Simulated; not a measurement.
# CuOF (triplet): B2PLYP, RPA-PBE over vertical spin and charge gaps, def2-SVP

Aim: run CuOF (triplet) with these functionals over vertical spin and charge gaps, and hold them against the top wave-function level at the same points.

The runs use an electronic-structure code, Gaussian basis; def2-SVP, all electrons in the functionals, frozen cores in the correlation of double hybrids and RPA.

The runs, in order: B2PLYP, RPA-PBE, at charge 0, triplet; charge 0, singlet; charge 0, quintet; charge 1, doublet; charge 1, quartet.

13 further runs of the same task are left out: 6 for a known fault of the program, 1 that didn't finish, 6 set aside as unsound or not needed.

## Step 1: The geometry

The geometry is a PBE0/def2-TZVP stationary point (not a proven minimum).

3 atoms, charge 0, spin multiplicity 3.

Atoms are counted from 1 here; the program's logs count them from 0.

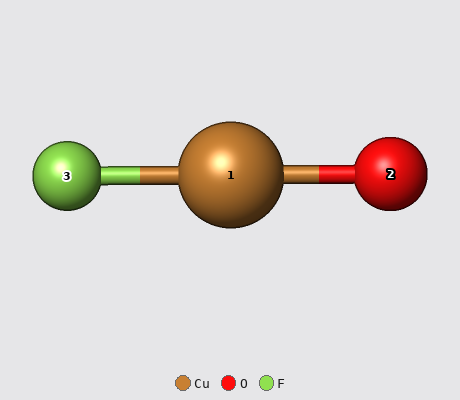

The geometry (copper orange, oxygen red, fluorine green); atoms are numbered from 1 in the order of the file.

No dispersion term is added.

The geometry shown and the zero of energy belong to the point charge 0, triplet. The yardstick, UCCSD(T), and other wave-function levels (R restricted, U unrestricted, valence and pair active spaces) come from earlier runs.

## Step 2: B2PLYP, charge 0, triplet

File in.yaml:

```yaml
crystal:
  periodic: [false, false, false]
  atoms:
    - {symbol: Cu, position_ang: [0.000000, 0.000000, -0.014000]}
    - {symbol: O, position_ang: [0.000000, 0.000000, -1.694900]}
    - {symbol: F, position_ang: [0.000000, 0.000000, 1.708900]}
basis:
  gaussian: {orbitals: def2-SVP}
magnetization: {spin_polarized: true, initial_magnetization: 2}
hamiltonian: {xc: {name: B2PLYP}}
correlation: {electrons: outside_noble_gas}
```

On the command line:

```
dft run in.yaml --threads 1 --pin off --events-out ev --progress --plain --max-ram 3968MiB --backend cpu
```

Log:

```text
Functional definition: B2PLYP
  name "B2PLYP"
  cite "Grimme, J. Chem. Phys. 124, 034108 (2006) doi:10.1063/1.2148954"
  cite "Becke, Phys. Rev. A 38, 3098 (1988) doi:10.1103/PhysRevA.38.3098"
  cite "Lee, Yang & Parr, Phys. Rev. B 37, 785 (1988) doi:10.1103/PhysRevB.37.785"
  parameter a = 0.53
  parameter c = 0.27
  exchange = (1 - a)*b88_x + a*exact_x
  correlation = (1 - c)*lyp_c + c*(mp2_os + mp2_ss)
606 factors; integrals over basis functions are off by at most 7.0e-4 eV
mean field evaluation 1: about -49370.6377 eV, gradient 2.4e1 eV
mean field evaluation 2: about -49370.7506 eV, gradient 2.5e1 eV
mean field evaluation 4: about -49372.4703 eV, gradient 1.2e1 eV
mean field evaluation 8: about -49372.9471 eV, gradient 6.8e-1 eV
mean field evaluation 16: about -49372.9577 eV, gradient 3.0e-3 eV
mean field evaluation 32: about -49373.1046 eV, gradient 5.0e0 eV
mean field evaluation 64: about -49373.1696 eV, gradient 1.8e-5 eV
mean field evaluation 96: about -49373.1834 eV, gradient 9.5e-1 eV
mean field -49373.18672679 eV, -1814.4311458614 hartree, gradient 2.7e-8 eV, S^2 2.007312; 6 other end points of the search recorded, 0 dependent functions left out
11 core orbitals not correlated: weight in the atoms' cores, before any rotation towards them, 1.000 or more for the frozen orbitals, at most 0.000 for the correlated occupied ones
reference -49373.18687736 eV, -1814.4311513950 hartree; 13, 11 occupied and 35, 37 virtual orbitals, 606 factors
second order -19.24890429 eV of doubles, -0.00000000 eV of singles
Total energy: -49378.38408152 eV, -1814.6221451250 hartree
```

It took 24 s on 1 thread of AMD EPYC 7R13, shared host.

From the report: ⟨S²⟩ of the determinant 2.007 (pure triplet: 2.00).

## Step 3: B2PLYP, charge 0, singlet

in.yaml: that of step 2 with these lines changed.

```diff
@@ -8,3 +8,3 @@
   gaussian: {orbitals: def2-SVP}
-magnetization: {spin_polarized: true, initial_magnetization: 2}
+magnetization: {spin_polarized: true, initial_magnetization: 0}
 hamiltonian: {xc: {name: B2PLYP}}
```

The command is unchanged.

Log:

```text
Functional definition: B2PLYP
  name "B2PLYP"
  cite "Grimme, J. Chem. Phys. 124, 034108 (2006) doi:10.1063/1.2148954"
  cite "Becke, Phys. Rev. A 38, 3098 (1988) doi:10.1103/PhysRevA.38.3098"
  cite "Lee, Yang & Parr, Phys. Rev. B 37, 785 (1988) doi:10.1103/PhysRevB.37.785"
  parameter a = 0.53
  parameter c = 0.27
  exchange = (1 - a)*b88_x + a*exact_x
  correlation = (1 - c)*lyp_c + c*(mp2_os + mp2_ss)
606 factors; integrals over basis functions are off by at most 7.0e-4 eV
mean field evaluation 1: about -49368.3128 eV, gradient 2.7e1 eV
mean field evaluation 2: about -49368.4223 eV, gradient 2.7e1 eV
mean field evaluation 4: about -49370.2676 eV, gradient 1.3e1 eV
mean field evaluation 8: about -49370.9617 eV, gradient 6.7e-1 eV
mean field evaluation 16: about -49370.9690 eV, gradient 1.6e-3 eV
mean field evaluation 32: about -49372.7143 eV, gradient 2.0e0 eV
mean field evaluation 64: about -49373.0182 eV, gradient 1.3e0 eV
mean field evaluation 96: about -49372.9333 eV, gradient 2.5e-4 eV
mean field evaluation 128: about -49372.9333 eV, gradient 4.4e-3 eV
mean field evaluation 160: about -49372.7050 eV, gradient 5.9e0 eV
mean field evaluation 192: about -49373.1195 eV, gradient 1.4e-3 eV
mean field evaluation 224: about -49373.1163 eV, gradient 6.4e-2 eV
mean field -49373.11952167 eV, -1814.4286761190 hartree, gradient 1.6e-6 eV, S^2 1.012958; 16 other end points of the search recorded, 0 dependent functions left out
11 core orbitals not correlated: weight in the atoms' cores, before any rotation towards them, 1.000 or more for the frozen orbitals, at most 0.000 for the correlated occupied ones
reference -49373.11967240 eV, -1814.4286816584 hartree; 12, 12 occupied and 36, 36 virtual orbitals, 606 factors
second order -19.00359730 eV of doubles, -0.00000000 eV of singles
Total energy: -49378.25064367 eV, -1814.6172413746 hartree
```

It took 26 s on 1 thread of AMD EPYC 7R13, shared host.

From the report: ⟨S²⟩ of the determinant 1.013 (pure singlet: 0.00). The determinant is far from a pure spin state, so its energy mixes those of several spin states (harmless only where they are near-degenerate, as at dissociation).

From charge 0, triplet: +12.9 kJ/mol.

## Step 4: B2PLYP, charge 0, quintet

in.yaml: that of step 3 with these lines changed.

```diff
@@ -8,3 +8,3 @@
   gaussian: {orbitals: def2-SVP}
-magnetization: {spin_polarized: true, initial_magnetization: 0}
+magnetization: {spin_polarized: true, initial_magnetization: 4}
 hamiltonian: {xc: {name: B2PLYP}}
```

Launched as before.

Log:

```text
Functional definition: B2PLYP
  name "B2PLYP"
  cite "Grimme, J. Chem. Phys. 124, 034108 (2006) doi:10.1063/1.2148954"
  cite "Becke, Phys. Rev. A 38, 3098 (1988) doi:10.1103/PhysRevA.38.3098"
  cite "Lee, Yang & Parr, Phys. Rev. B 37, 785 (1988) doi:10.1103/PhysRevB.37.785"
  parameter a = 0.53
  parameter c = 0.27
  exchange = (1 - a)*b88_x + a*exact_x
  correlation = (1 - c)*lyp_c + c*(mp2_os + mp2_ss)
606 factors; integrals over basis functions are off by at most 7.0e-4 eV
mean field evaluation 1: about -49363.5727 eV, gradient 2.6e1 eV
mean field evaluation 2: about -49363.7039 eV, gradient 2.6e1 eV
mean field evaluation 4: about -49364.8273 eV, gradient 2.2e1 eV
mean field evaluation 8: about -49367.7566 eV, gradient 1.5e0 eV
mean field evaluation 16: about -49367.7732 eV, gradient 1.1e-2 eV
mean field evaluation 32: about -49367.1539 eV, gradient 5.0e0 eV
mean field -49367.77322574 eV, -1814.2322033676 hartree, gradient 7.9e-6 eV, S^2 6.009199; 6 other end points of the search recorded, 0 dependent functions left out
11 core orbitals not correlated: weight in the atoms' cores, before any rotation towards them, 1.000 or more for the frozen orbitals, at most 0.000 for the correlated occupied ones
reference -49367.77335658 eV, -1814.2322081755 hartree; 14, 10 occupied and 34, 38 virtual orbitals, 606 factors
second order -18.56825607 eV of doubles, -0.00000000 eV of singles
Total energy: -49372.78678572 eV, -1814.4164482982 hartree
```

It took 7.5 s on 1 thread of AMD EPYC 7R13, shared host.

From the report: ⟨S²⟩ of the determinant 6.009 (pure quintet: 6.00).

From charge 0, triplet: +540.1 kJ/mol.

## Step 5: B2PLYP, charge 1, doublet

in.yaml: that of step 4 with these lines changed.

```diff
@@ -8,3 +8,4 @@
   gaussian: {orbitals: def2-SVP}
-magnetization: {spin_polarized: true, initial_magnetization: 4}
+total_charge: 1
+magnetization: {spin_polarized: true, initial_magnetization: 1}
 hamiltonian: {xc: {name: B2PLYP}}
```

The command is unchanged.

Log:

```text
Functional definition: B2PLYP
  name "B2PLYP"
  cite "Grimme, J. Chem. Phys. 124, 034108 (2006) doi:10.1063/1.2148954"
  cite "Becke, Phys. Rev. A 38, 3098 (1988) doi:10.1103/PhysRevA.38.3098"
  cite "Lee, Yang & Parr, Phys. Rev. B 37, 785 (1988) doi:10.1103/PhysRevB.37.785"
  parameter a = 0.53
  parameter c = 0.27
  exchange = (1 - a)*b88_x + a*exact_x
  correlation = (1 - c)*lyp_c + c*(mp2_os + mp2_ss)
604 factors; integrals over basis functions are off by at most 7.2e-4 eV
mean field evaluation 1: about -49334.5338 eV, gradient 7.5e1 eV
mean field evaluation 2: about -49334.6424 eV, gradient 7.5e1 eV
mean field evaluation 4: about -49348.0891 eV, gradient 5.8e1 eV
mean field evaluation 8: about -49359.9745 eV, gradient 8.0e0 eV
mean field evaluation 16: about -49361.7823 eV, gradient 9.7e-2 eV
mean field evaluation 32: about -49362.1070 eV, gradient 1.5e-2 eV
mean field evaluation 64: about -49361.7652 eV, gradient 6.3e-1 eV
mean field evaluation 96: about -49362.1070 eV, gradient 1.3e-1 eV
mean field evaluation 128: about -49361.9456 eV, gradient 1.2e0 eV
mean field evaluation 160: about -49361.9622 eV, gradient 7.7e-1 eV
mean field evaluation 192: about -49321.9275 eV, gradient 6.7e1 eV
mean field -49362.10706368 eV, -1814.0239757523 hartree, gradient 7.3e-6 eV, S^2 1.760907; 10 other end points of the search recorded, 0 dependent functions left out
11 core orbitals not correlated: weight in the atoms' cores, before any rotation towards them, 1.000 or more for the frozen orbitals, at most 0.000 for the correlated occupied ones
reference -49362.10722030 eV, -1814.0239815082 hartree; 12, 11 occupied and 36, 37 virtual orbitals, 604 factors
second order -18.85551042 eV of doubles, -0.00000000 eV of singles
Total energy: -49367.19820812 eV, -1814.2110718595 hartree
```

Wall time 19 s (1 thread of AMD EPYC 7R13, shared host).

From the report: ⟨S²⟩ of the determinant 1.761 (pure doublet: 0.75). The determinant is far from a pure spin state, so its energy mixes those of several spin states (harmless only where they are near-degenerate, as at dissociation).

From charge 0, triplet: +1079.3 kJ/mol.

## Step 6: B2PLYP, charge 1, quartet

in.yaml: that of step 5 with these lines changed.

```diff
@@ -9,3 +9,3 @@
 total_charge: 1
-magnetization: {spin_polarized: true, initial_magnetization: 1}
+magnetization: {spin_polarized: true, initial_magnetization: 3}
 hamiltonian: {xc: {name: B2PLYP}}
```

Same command.

Log:

```text
Functional definition: B2PLYP
  name "B2PLYP"
  cite "Grimme, J. Chem. Phys. 124, 034108 (2006) doi:10.1063/1.2148954"
  cite "Becke, Phys. Rev. A 38, 3098 (1988) doi:10.1103/PhysRevA.38.3098"
  cite "Lee, Yang & Parr, Phys. Rev. B 37, 785 (1988) doi:10.1103/PhysRevB.37.785"
  parameter a = 0.53
  parameter c = 0.27
  exchange = (1 - a)*b88_x + a*exact_x
  correlation = (1 - c)*lyp_c + c*(mp2_os + mp2_ss)
604 factors; integrals over basis functions are off by at most 7.2e-4 eV
mean field evaluation 1: about -49341.6498 eV, gradient 7.1e1 eV
mean field evaluation 2: about -49341.7620 eV, gradient 7.1e1 eV
mean field evaluation 4: about -49358.0325 eV, gradient 3.2e1 eV
mean field evaluation 8: about -49361.8571 eV, gradient 2.7e0 eV
mean field evaluation 16: about -49362.2163 eV, gradient 2.8e-2 eV
mean field evaluation 32: about -49362.2163 eV, gradient 4.6e-6 eV
mean field evaluation 64: about -49312.5080 eV, gradient 8.1e1 eV
mean field -49362.21626273 eV, -1814.0279887436 hartree, gradient 4.6e-6 eV, S^2 3.760955; 6 other end points of the search recorded, 0 dependent functions left out
11 core orbitals not correlated: weight in the atoms' cores, before any rotation towards them, 1.000 or more for the frozen orbitals, at most 0.000 for the correlated occupied ones
reference -49362.21641895 eV, -1814.0279944844 hartree; 13, 10 occupied and 35, 38 virtual orbitals, 604 factors
second order -18.91953400 eV of doubles, -0.00000000 eV of singles
Total energy: -49367.32469313 eV, -1814.2157200980 hartree
```

It took 6.5 s on 1 thread of AMD EPYC 7R13, shared host.

From the report: ⟨S²⟩ of the determinant 3.761 (pure quartet: 3.75).

From charge 0, triplet: +1067.1 kJ/mol.

(Part 1 of 2 ends here.)
